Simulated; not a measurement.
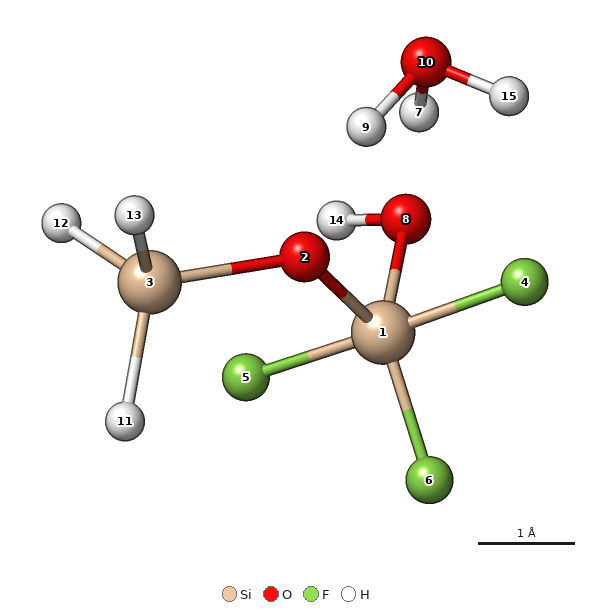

Figure 1. The structure (ball-and-stick view, seen at a tilt; atoms are numbered from 1 in the order of the input). Bond lengths as drawn: F–Si 1.62 to 1.69 Å, H–O 0.97 to 1.10 Å, H–Si 1.48 to 1.49 Å and O–Si 1.68 to 1.72 Å.

## Frequency calculation, with input and output: Si2H7O3F3

- system: Si2H7O3F3
- method: RKS PBE0-D4/def2-SVP

Figures and captions count atoms from 1; the log counts them from 0 in places.

Input file
```yaml
crystal:
  periodic: [false, false, false]
  atoms:
    - {symbol: Si, position_ang: [-0.306463, 0.693482, 0.936038]}
    - {symbol: O, position_ang: [-0.041051, 0.345412, -0.683279]}
    - {symbol: Si, position_ang: [-1.221916, -0.148174, -1.800016]}
    - {symbol: F, position_ang: [1.187292, 1.485426, 1.018926]}
    - {symbol: F, position_ang: [-1.749911, -0.171494, 0.957562]}
    - {symbol: F, position_ang: [-1.065095, 2.032665, 1.439219]}
    - {symbol: H, position_ang: [1.509676, -0.820281, 0.934367]}
    - {symbol: O, position_ang: [0.451840, -0.579555, 1.810430]}
    - {symbol: H, position_ang: [1.328754, -0.278938, -0.532371]}
    - {symbol: O, position_ang: [2.128628, -0.634471, 0.042112]}
    - {symbol: H, position_ang: [-2.401972, 0.749879, -1.729757]}
    - {symbol: H, position_ang: [-1.596714, -1.570565, -1.567155]}
    - {symbol: H, position_ang: [-0.562787, -0.032611, -3.132130]}
    - {symbol: H, position_ang: [-0.170893, -1.296155, 1.989959]}
    - {symbol: H, position_ang: [2.510614, 0.225280, 0.315996]}
basis:
  gaussian: {orbitals: def2-SVP}
hamiltonian: {xc: pbe0, dispersion: d4}
phonons: {}
scf: {lower_state_search: off}
```

Command:
```bash
dft run in.yaml --threads 4 --pin off --events-out ev --progress --plain --max-ram 66560MiB --backend cuda --devices 0, --max-vram 37GiB
```

What the program printed
```
Functional definition: PBE0
  name "PBE0"
  cite "Adamo & Barone, J. Chem. Phys. 110, 6158 (1999) doi:10.1063/1.478522"
  cite "Perdew, Burke & Ernzerhof, Phys. Rev. Lett. 77, 3865 (1996) doi:10.1103/PhysRevLett.77.3865"
  parent pbe
  parameter a = 0.25
  parameter kappa = 0.804
  parameter beta = 0.06672455060314922
  exchange = (1 - a)*pbe_x(kappa = kappa, mu = beta*pi^2/3) + a*exact_x
  correlation = pbe_c(beta = beta)
these checks for a lower state are left out or cut short: stability, starts, cluster_reference, orbital_swaps, neighbouring_geometries, increment
1562 factors; integrals over basis functions are off by at most 4.0e-4 eV
mean field evaluation 1: about -30122.0878 eV, gradient 7.6e1 eV
mean field evaluation 2: about -30116.3058 eV, gradient 9.7e1 eV
mean field evaluation 4: about -30131.1837 eV, gradient 3.2e0 eV
mean field evaluation 8: about -30131.2220 eV, gradient 9.3e-2 eV
mean field evaluation 16: about -30131.2220 eV, gradient 1.3e-5 eV
mean field -30131.22198549 eV, -1107.3019842908 hartree, gradient 3.2e-6 eV, S^2 0.000000; 0 other end points of the search recorded, 0 dependent functions left out
the calculation of the forces begins
reference -30131.22201358 eV, -1107.3019853231 hartree; 43, 43 occupied and 112, 112 virtual orbitals, 1562 factors
these checks for a lower state are left out or cut short: stability, starts, cluster_reference, orbital_swaps, neighbouring_geometries, increment
1562 factors; integrals over basis functions are off by at most 4.0e-4 eV
mean field -30131.22057556 eV, -1107.3019324769 hartree, gradient 1.1e-6 eV, S^2 0.000000; 0 other end points of the search recorded, 0 dependent functions left out
[... from here on the field's lines of each further geometry are left out, up to the last ...]
the calculation of the forces begins
reference -30131.22199650 eV, -1107.3019846956 hartree; 43, 43 occupied and 112, 112 virtual orbitals, 1562 factors
these checks for a lower state are left out or cut short: stability, starts, cluster_reference, orbital_swaps, neighbouring_geometries, increment
1562 factors; integrals over basis functions are off by at most 4.0e-4 eV
mean field -30131.22195346 eV, -1107.3019831137 hartree, gradient 1.7e-6 eV, S^2 0.000000; 0 other end points of the search recorded, 0 dependent functions left out
the calculation of the forces begins
reference -30131.22198154 eV, -1107.3019841460 hartree; 43, 43 occupied and 112, 112 virtual orbitals, 1562 factors
WARN: phonons: modes at or below zero, which the zero-point energy, F, S and C_V leave out: 1, the lowest at -203.57 cm⁻¹. A minimum has none, and a first-order saddle one
Total energy: -30131.54559338 eV, -1107.3138766617 hartree
Atom 0 at    -0.306463     0.693482     0.936038 Å, force    -0.495163     0.753814     0.812243 eV/Å
Atom 1 at    -0.041051     0.345412    -0.683279 Å, force     0.022902    -0.174584    -1.165970 eV/Å
Atom 2 at    -1.221916    -0.148174    -1.800016 Å, force    -0.002699     0.000239     0.000848 eV/Å
Atom 3 at     1.187292     1.485426     1.018926 Å, force    -0.003174     0.002029     0.003442 eV/Å
Atom 4 at    -1.749911    -0.171494     0.957562 Å, force     0.006029    -0.003083    -0.005009 eV/Å
Atom 5 at    -1.065095     2.032665     1.439219 Å, force     0.002632    -0.002204    -0.001610 eV/Å
Atom 6 at     1.509676    -0.820281     0.934367 Å, force     0.123794     0.054436    -0.191715 eV/Å
Atom 7 at     0.451840    -0.579555     1.810430 Å, force     0.333139    -0.519696     0.310220 eV/Å
Atom 8 at     1.328754    -0.278938    -0.532371 Å, force     0.303811    -0.134678     0.111229 eV/Å
Atom 9 at     2.128628    -0.634471     0.042112 Å, force    -0.279994     0.015926     0.113382 eV/Å
Atom 10 at    -2.401972     0.749879    -1.729757 Å, force     0.000330     0.000543     0.000220 eV/Å
Atom 11 at    -1.596714    -1.570565    -1.567155 Å, force     0.000170    -0.000467     0.001411 eV/Å
Atom 12 at    -0.562787    -0.032611    -3.132130 Å, force     0.000934     0.000333    -0.000419 eV/Å
Atom 13 at    -0.170893    -1.296155     1.989959 Å, force    -0.009057     0.012102     0.009281 eV/Å
Atom 14 at     2.510614     0.225280     0.315996 Å, force    -0.003654    -0.004711     0.002446 eV/Å
Dipole moment:     0.510429    -0.719634    -0.327633 e Å
Vibrations: -203.57 60.71 95.38 124.12 135.70 168.76 239.37 332.88 374.77 414.90 442.97 457.62 462.87 494.09 560.30 592.27 637.89 683.65 724.43 745.88 764.28 837.42 915.73 934.88 942.60 960.87 988.22 1032.71 1049.31 1554.51 1693.40 1736.84 1905.39 2255.73 2261.08 2291.42 2615.72 3687.04 3870.14 cm⁻¹, zero-point energy 2.482524 eV
Checks for a lower state left out: stability, starts, cluster_reference, orbital_swaps, neighbouring_geometries, increment
```

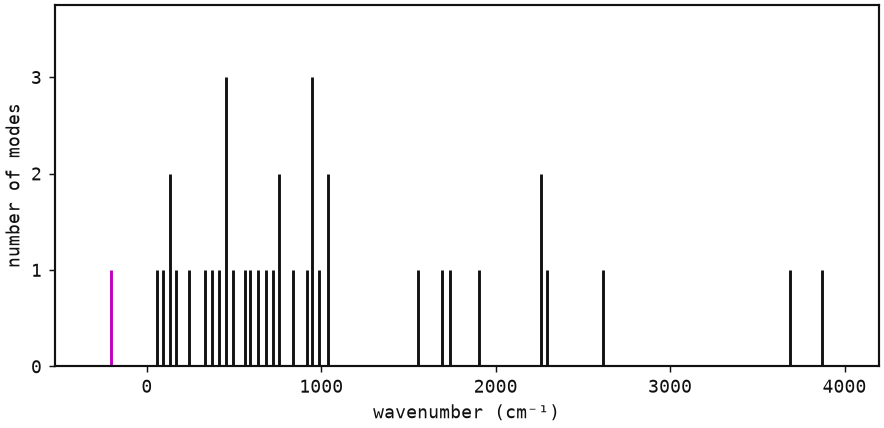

Figure 2. Harmonic vibrational wavenumbers from the force constants; neighbouring modes closer than 19 cm⁻¹ are counted in one stick, and imaginary ones are drawn at negative wavenumbers. 39 modes from 203i to 3870 cm⁻¹, 1 imaginary beyond 8i (203i cm⁻¹): a first-order saddle point, if the geometry is stationary.

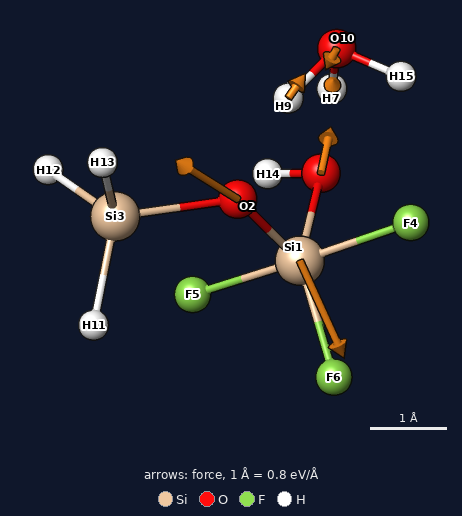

Figure 3. Forces on the atoms as orange arrows (ball-and-stick view, seen at a tilt; atoms are numbered from 1 in the order of the input); the smallest are left out. The largest act on Si1 (1.21 eV/Å); O2 (1.18 eV/Å); O8 (0.69 eV/Å). The geometry is not a stationary point of this energy.

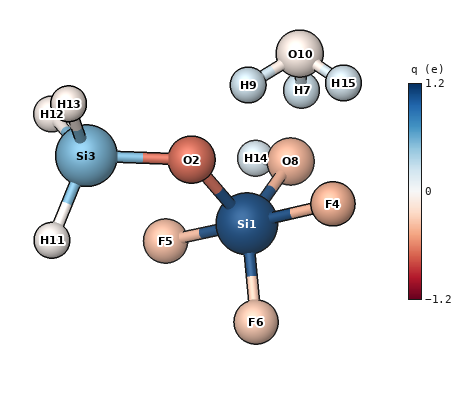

Figure 4. Mulliken charges, as the colour of each atom (ball-and-stick view, seen at a tilt; atoms are numbered from 1 in the order of the input). By element: Si +0.56 to +1.11, O −0.68 to −0.10, F −0.43 to −0.33 and H −0.09 to +0.26 e.

Summary

- outcome: converged
- total energy: −30131.5456 eV
- mean-field energy: −30131.2220 eV
- dispersion energy: −0.3236 eV
- largest force (length of the vector): 1.214 eV/Å
- dipole moment: 4.52 D
- hardware: 4 CPU threads and a GPU, shared host
- wall time: 79 s (CPU time 2.3 min)
- peak memory: 0.89 GiB

Hardware used: one NVIDIA H100 GPU, with 4 threads of AMD EPYC 7R13. The machine and GPU were shared with other jobs. The program was a development build.
